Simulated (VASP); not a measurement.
# TlCrF3 under several levels and settings, part 6 of 6

Aim: see what TlCrF3 gives as the level of theory, the job and the settings change. The cell is invented: it takes the structure of a Materials Project entry for KCrF3 (space group 123 there), with some of its atoms replaced by other elements, volume scaled by an estimate. It may not be a known or stable phase.

VASP 6.6.1, plane waves and PAW; the level of theory is named at each step.

Still holding for the runs below: The cell holds one magnetic atom, so no antiferromagnetic order fits into it.

So far, gap on the k-mesh (eV): step 8 (self-consistent run (PBE + rVV10 + U, through ASE)) 0.966.

### Step 9. Single point with fields (r2SCAN + U)

This step: r2SCAN, DFT+U (Cr d 4 eV), spin-polarised from a ferromagnetic start (one magnetic atom a cell); plane waves and PAW (Tl_d, Cr_pv, F); invented cell (VASP 6.6.1).

A single point writes out density, ELF and potential. r2SCAN adds the kinetic-energy density, costs more than a GGA and is run with LASPH.

Input file INCAR:

```
SYSTEM = TlCrF3
PREC = Accurate
ENCUT = 520
EDIFF = 1E-06
NELM = 100
ISMEAR = 0
SIGMA = 0.05
LREAL = .FALSE.
ALGO = Normal
METAGGA = R2SCAN
LASPH = .TRUE.
NBANDS = 31
ISPIN = 2
MAGMOM = 0 3 0 0 0
LDAU = .TRUE.
LDAUTYPE = 2
LDAUL = -1 2 -1
LDAUU = 0 4 0
LDAUJ = 0 0 0
LDAUPRINT = 1
LMAXMIX = 4
LORBIT = 11
LWAVE = .FALSE.
LCHARG = .TRUE.
ISIF = 2
LELF = .TRUE.
LVHAR = .TRUE.
```

Input file POSCAR:

```
TlCrF3
1.0
    4.2086387081      0.0000000000      0.0000000000
    0.0000000000      4.2086387081      0.0000000000
    0.0000000000      0.0000000000      4.3407705160
Tl Cr F
1 1 3
Direct
    0.5000000000      0.5000000000      0.5000000000
    0.0000000000      0.0000000000      0.0000000000
    0.0000000000      0.0000000000      0.5000000000
    0.0000000000      0.5000000000      0.0000000000
    0.5000000000      0.0000000000      0.0000000000
```

Input file KPOINTS:

```
Automatic mesh
0
Gamma
5 5 5
0 0 0
```

The projector-augmented-wave data sets are Tl_d, Cr_pv and F (PBE family, release 64).

On the command line:

```
mpirun -np 2 vasp_std
```

Log:

```text
[banner, memory and clock lines left out]
running    2 mpi-ranks, on    1 nodes
 distrk:  each k-point on    2 cores,    1 groups
 distr:  one band on    1 cores,    2 groups

 POSCAR found type information on POSCAR TlCrF
 POSCAR found :  3 types and       5 ions
 [... a notice as in an earlier step ...]

 LDA part: xc-table for (None), standard interpolation
 [... a notice as in an earlier step ...]

 POSCAR, INCAR and KPOINTS ok, starting setup
 FFT: planning ... GRIDC
 FFT: planning ... GRID_SOFT
 FFT: planning ... GRID
 WAVECAR not read
 entering main loop
       N       E                     dE             d eps       ncg     rms          rms(c)
DAV:   1     0.376557725554E+03    0.37656E+03   -0.25350E+04  2304   0.147E+03
DAV:   2    -0.741013637477E+02   -0.45066E+03   -0.43194E+03  2664   0.413E+02
DAV:   3    -0.101256704753E+03   -0.27155E+02   -0.26856E+02  2728   0.108E+02
DAV:   4    -0.101566653985E+03   -0.30995E+00   -0.30970E+00  2592   0.123E+01
DAV:   5    -0.101571569254E+03   -0.49153E-02   -0.49125E-02  2872   0.150E+00    0.144E+01
DAV:   6    -0.872901614803E+02    0.14281E+02   -0.27893E+01  2760   0.401E+01    0.178E+01
DAV:   7    -0.881603540464E+02   -0.87019E+00   -0.24869E+00  2408   0.165E+01    0.105E+01
DAV:   8    -0.881882006844E+02   -0.27847E-01   -0.88828E-01  2712   0.632E+00    0.707E+00
DAV:   9    -0.881974619867E+02   -0.92613E-02   -0.59558E-01  2776   0.596E+00    0.421E+00
DAV:  10    -0.883020740241E+02   -0.10461E+00   -0.13198E-01  2744   0.204E+00    0.481E+00
DAV:  11    -0.883045666589E+02   -0.24926E-02   -0.10076E-02  2664   0.689E-01    0.345E+00
DAV:  12    -0.883213647083E+02   -0.16798E-01   -0.57193E-03  2688   0.529E-01    0.284E+00
DAV:  13    -0.883297694646E+02   -0.84048E-02   -0.12770E-02  2544   0.676E-01    0.124E+00
DAV:  14    -0.883299899919E+02   -0.22053E-03   -0.37082E-04  2656   0.125E-01    0.107E+00
DAV:  15    -0.883307205609E+02   -0.73057E-03   -0.51057E-04  2536   0.161E-01    0.178E-01
DAV:  16    -0.883307175508E+02    0.30102E-05   -0.17238E-04  2512   0.923E-02    0.101E-01
DAV:  17    -0.883306878603E+02    0.29691E-04   -0.19698E-05  2584   0.341E-02    0.301E-02
DAV:  18    -0.883306968623E+02   -0.90020E-05   -0.10893E-06  1936   0.805E-03    0.170E-02
DAV:  19    -0.883307004393E+02   -0.35770E-05   -0.33011E-07  1432   0.491E-03    0.634E-03
DAV:  20    -0.883307060547E+02   -0.56154E-05   -0.23462E-07  1336   0.369E-03    0.245E-03
DAV:  21    -0.883307088012E+02   -0.27465E-05   -0.67711E-08  1264   0.220E-03    0.149E-03
DAV:  22    -0.883307067748E+02    0.20263E-05   -0.18087E-08  1248   0.101E-03    0.104E-03
DAV:  23    -0.883307071497E+02   -0.37480E-06   -0.25948E-09  1232   0.430E-04
   1 F= -.88330707E+02 E0= -.88330707E+02  d E =-.522373E-23  mag=     4.0000
```

The job ended after 58 s (2 MPI ranks of Intel Xeon 6975P-C (Granite Rapids), shared host; peak memory 0.38 GiB; 1.9 min of CPU time).

From OUTCAR (step 9):

```text
   NELECT =      46.0000    total number of electrons

atom =   2  type =  2  l = 2

 onsite density matrix

spin component  1

  0.9513  0.0000  0.0000 -0.0000 -0.0000
  0.0000  0.9445  0.0000  0.0000 -0.0000
  0.0000  0.0000  0.9780 -0.0000 -0.0000
 -0.0000  0.0000 -0.0000  0.9445 -0.0000
 -0.0000 -0.0000 -0.0000 -0.0000  0.0986

spin component  2

  0.0144  0.0000  0.0000 -0.0000  0.0000
  0.0000  0.0126  0.0000  0.0000  0.0000
  0.0000  0.0000  0.0527  0.0000 -0.0000
 -0.0000  0.0000  0.0000  0.0126 -0.0000
  0.0000  0.0000 -0.0000 -0.0000  0.0688

 occupancies and eigenvectors

  o =  0.0126  v =  0.0000  0.0000  0.0000  0.0000  0.0000  0.0000  0.9492  0.0000  0.3147  0.0000      0.0000  0.0000  0.0000  0.0000  0.0000  0.0000  0.0000  0.0000  0.0000  0.0000
  o =  0.0126  v =  0.0000  0.0000  0.0000  0.0000  0.0000  0.0000  0.3147  0.0000 -0.9492  0.0000      0.0000  0.0000  0.0000  0.0000  0.0000  0.0000  0.0000  0.0000  0.0000  0.0000
  o =  0.0144  v =  0.0000  0.0000  0.0000  0.0000  0.0000  1.0000  0.0000  0.0000  0.0000  0.0000      0.0000  0.0000  0.0000  0.0000  0.0000  0.0000  0.0000  0.0000  0.0000  0.0000
  o =  0.0527  v =  0.0000  0.0000  0.0000  0.0000  0.0000  0.0000  0.0000 -1.0000 -0.0000  0.0000      0.0000  0.0000  0.0000  0.0000  0.0000  0.0000  0.0000  0.0000  0.0000  0.0000
  o =  0.0688  v =  0.0000  0.0000  0.0000  0.0000  0.0000  0.0000  0.0000 -0.0000  0.0000 -1.0000      0.0000  0.0000  0.0000  0.0000  0.0000  0.0000  0.0000  0.0000  0.0000  0.0000
  o =  0.0986  v =  0.0000  0.0000 -0.0000 -0.0000 -1.0000  0.0000  0.0000  0.0000  0.0000  0.0000      0.0000  0.0000  0.0000  0.0000  0.0000  0.0000  0.0000  0.0000  0.0000  0.0000
  o =  0.9445  v =  0.0000  0.2906 -0.0000  0.9568 -0.0000  0.0000  0.0000  0.0000  0.0000  0.0000      0.0000  0.0000  0.0000  0.0000  0.0000  0.0000  0.0000  0.0000  0.0000  0.0000
  o =  0.9445  v =  0.0000  0.9568 -0.0000 -0.2906  0.0000  0.0000  0.0000  0.0000  0.0000  0.0000      0.0000  0.0000  0.0000  0.0000  0.0000  0.0000  0.0000  0.0000  0.0000  0.0000
  o =  0.9513  v =  1.0000  0.0000  0.0000  0.0000  0.0000  0.0000  0.0000  0.0000  0.0000  0.0000      0.0000  0.0000  0.0000  0.0000  0.0000  0.0000  0.0000  0.0000  0.0000  0.0000
  o =  0.9780  v =  0.0000 -0.0000 -1.0000  0.0000 -0.0000  0.0000  0.0000  0.0000  0.0000  0.0000      0.0000  0.0000  0.0000  0.0000  0.0000  0.0000  0.0000  0.0000  0.0000  0.0000

 E-fermi :   4.7566

 spin component 1
 k-point     1 :       0.0000    0.0000    0.0000
  band No.  band energies     occupation
    ...
     21      -0.6834      1.00000
     22       0.5370      1.00000
     23       1.5463      1.00000
     24       1.5464      1.00000
     25       2.4215      1.00000
     26       6.3528      0.00000
     27       7.1185      0.00000
     28       9.7343      0.00000
     29       9.9011      0.00000
     30      10.1305      0.00000
    ...

 k-point     2 :       0.2000    0.0000    0.0000
  band No.  band energies     occupation
    ...
     21      -0.0535      1.00000
     22       0.8462      1.00000
     23       1.5458      1.00000
     24       1.7874      1.00000
     25       2.5477      1.00000
     26       6.5415      0.00000
     27       7.1252      0.00000
     28       8.1185      0.00000
     29       9.6596      0.00000
     30      10.0340      0.00000
    ...

  Total       -1.2103888     -1.2103888      1.4152519      0.0000000      0.0000000      0.0000000
  in kB      -25.2223393    -25.2223393     29.4913210      0.0000000      0.0000000      0.0000000
  external PRESSURE =      -6.9844526 kB  Pullay stress =       0.0000000 kB

  FREE ENERGIE OF THE ION-ELECTRON SYSTEM (eV)
  ---------------------------------------------------
  free  energy   TOTEN  =       -88.3307071497 eV

  energy  without entropy=      -88.3307071497  energy(sigma->0) =      -88.33070715

 magnetization (x)
# of ion       s       p       d       tot
------------------------------------------
    1       -0.001  -0.000   0.000  -0.001
    2        0.038   0.018   3.747   3.802
    3        0.006   0.033   0.000   0.039
    4        0.002   0.005   0.000   0.007
    5        0.002   0.005   0.000   0.007
--------------------------------------------------
tot          0.045   0.062   3.747   3.854

[... 9 parts as in an earlier step ...]

[... 14 further parts left out ...]
```

Numbers from this step:

```
SCF cycles                     : 23
bands                          : 32
free energy (TOTEN)            : -88.3307 eV
Fermi energy                   : 4.757 eV
pressure                       : -0.6984 GPa
least direct gap at k          : 0.4, 0.4, 0.4
gap on the k-mesh              : 1.471 eV
least direct gap on the k-mesh : 2.723 eV
```

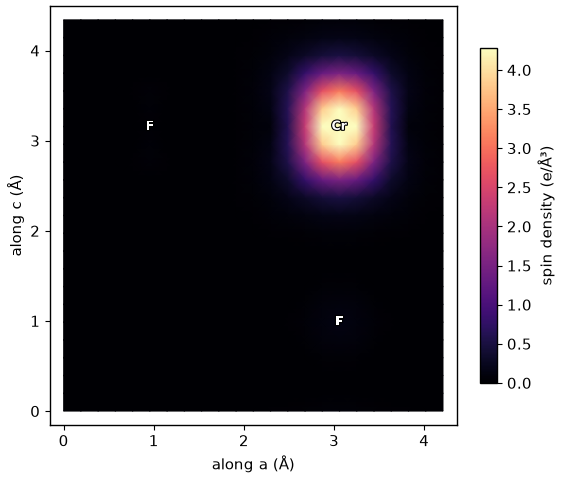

Spin density in the ac plane at fractional y = 0.000, with atoms of Cr and F within 0.2 Å of it. The map starts off the cell's origin, so that atoms lie inside it.

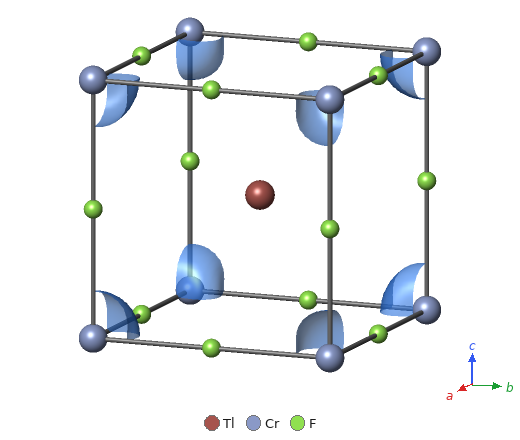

Surface of spin density = 0.52 e/Å³, which holds about 70 % of the integral of its size.

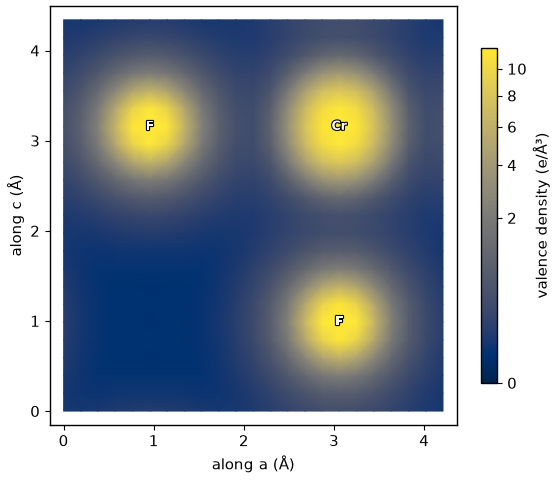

Valence density in the ac plane at fractional y = 0.000, with atoms of Cr and F within 0.2 Å of it. It is the smooth field of the valence electrons, not physical close to the nuclei. The map starts off the cell's origin, so that atoms lie inside it. The colour scale is stretched toward low values.

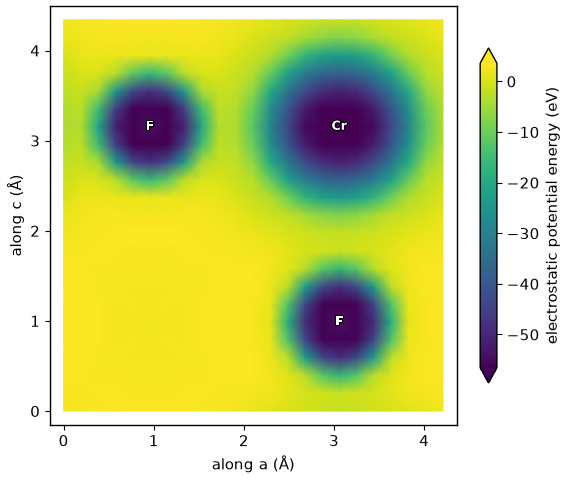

Electrostatic potential energy in the ac plane at fractional y = 0.000, with atoms of Cr and F within 0.2 Å of it. With pseudopotentials it is smooth inside the atoms' cores, unlike the true potential. The map starts off the cell's origin, so that atoms lie inside it.

In this run the pressure is -0.70 GPa, with stress components up to 2.95 GPa and forces up to 0.000 eV/Å, so either the cell is not fully relaxed at these settings or the loop stopped before the stress settled.

### Step 10. Summary of results

```json
{"pressure (PBE, 5×5×5 mesh, ferromagnetic start)": "0.00658 GPa (xx, yy, zz: 0.33, 0.33, -0.63)", "moment of the cell (PBE, 5×5×5 mesh, ferromagnetic start)": "4 μB", "largest site moment (PBE, 5×5×5 mesh, ferromagnetic start)": "3.70 μB on Cr2", "relaxed volume (revPBE + D3, 5×5×5 mesh, atoms displaced, ferromagnetic start)": "17.81 Å³/atom", "relaxed conventional cell a, b, c (revPBE + D3, 5×5×5 mesh, atoms displaced, ferromagnetic start)": "4.451, 4.451, 4.495 Å", "space group after relaxing, within 0.02 Å (lengths above averaged to it)": "P4/mmm (No. 123)", "pressure (PBE + rVV10 + U, 5×5×5 mesh, ferromagnetic start)": "1.05 GPa (xx, yy, zz: -0.84, -0.84, 4.85)", "gap on the k-mesh (PBE + rVV10 + U, 5×5×5 mesh, ferromagnetic start)": "0.966 eV", "moment of the cell (PBE + rVV10 + U, 5×5×5 mesh, ferromagnetic start)": "4 μB", "largest site moment (PBE + rVV10 + U, 5×5×5 mesh, ferromagnetic start)": "3.79 μB on Cr2", "pressure (r2SCAN + U, 5×5×5 mesh, ferromagnetic start)": "-0.698 GPa (xx, yy, zz: -2.52, -2.52, 2.95)", "gap on the k-mesh (r2SCAN + U, 5×5×5 mesh, ferromagnetic start)": "1.47 eV", "moment of the cell (r2SCAN + U, 5×5×5 mesh, ferromagnetic start)": "4 μB", "largest site moment (r2SCAN + U, 5×5×5 mesh, ferromagnetic start)": "3.80 μB on Cr2"}
```

In words: Total energies from different functionals or data sets have different zeros and can't be compared. Not obtained: bands along the symmetry lines (BEEF-vdW + SOC, atoms displaced), changed input, because the run crashed. Not obtained: elastic tensor by finite strains (BLYP + D2), because the run was refused. Rough relaxation of the start cell: Of the spin moment in the PAW sphere by atom, the largest in size is 3.69 μB, on Cr2. Second relaxation: The cell grew by 0.9 % in volume. Relaxing cell and atoms (revPBE + D3, atoms displaced): The cell grew by 15.8 % in volume. First to last step the energy falls by 0.402 eV; the largest move, 0.14 Å, is that of Cr2. Relaxing cell and atoms (revPBE + D3, atoms displaced): Of the spin moment in the PAW sphere by atom, the largest in size is 3.75 μB, on Cr2. Self-consistent run (PBE + rVV10 + U, through ASE): Of the spin moment in the PAW sphere by atom, the largest in size is 3.79 μB, on Cr2. Spin-orbit coupling is left out, and with elements this heavy it would split and shift bands near the edges, and it can change the kind of a small gap. The k-sampling is coarse for a metal, so the Fermi level, moments, pressures and the shape of the cell carry errors. A metal found without U or exact exchange in such a compound may be an artefact of the functional and of the small cell. Only the typed magnetic starts were tried, so the magnetic ground state may differ and with it the other results. No search among competing phases was made. All values are for a static lattice at zero temperature.

[Lines on the potential files, build, host, timing and source positions are cut from VASP's logs without a mark.]

[Logs are printed without paths, hosts, clocks, repeated set-up lines and the standing remarks that a program may print on its own settings, such as how far it seeks lower states.]

[Hosts, paths, dates, database ids (printed as entryN), source tags and the programs' standing remarks are cut or masked in the printed files.]

[A measured line is paired with the nearest computed mode of its activity, which favours agreement.]

[In band tables of VASP the shares of atoms and orbitals are scaled to a sum of 1 inside the atoms' spheres.]
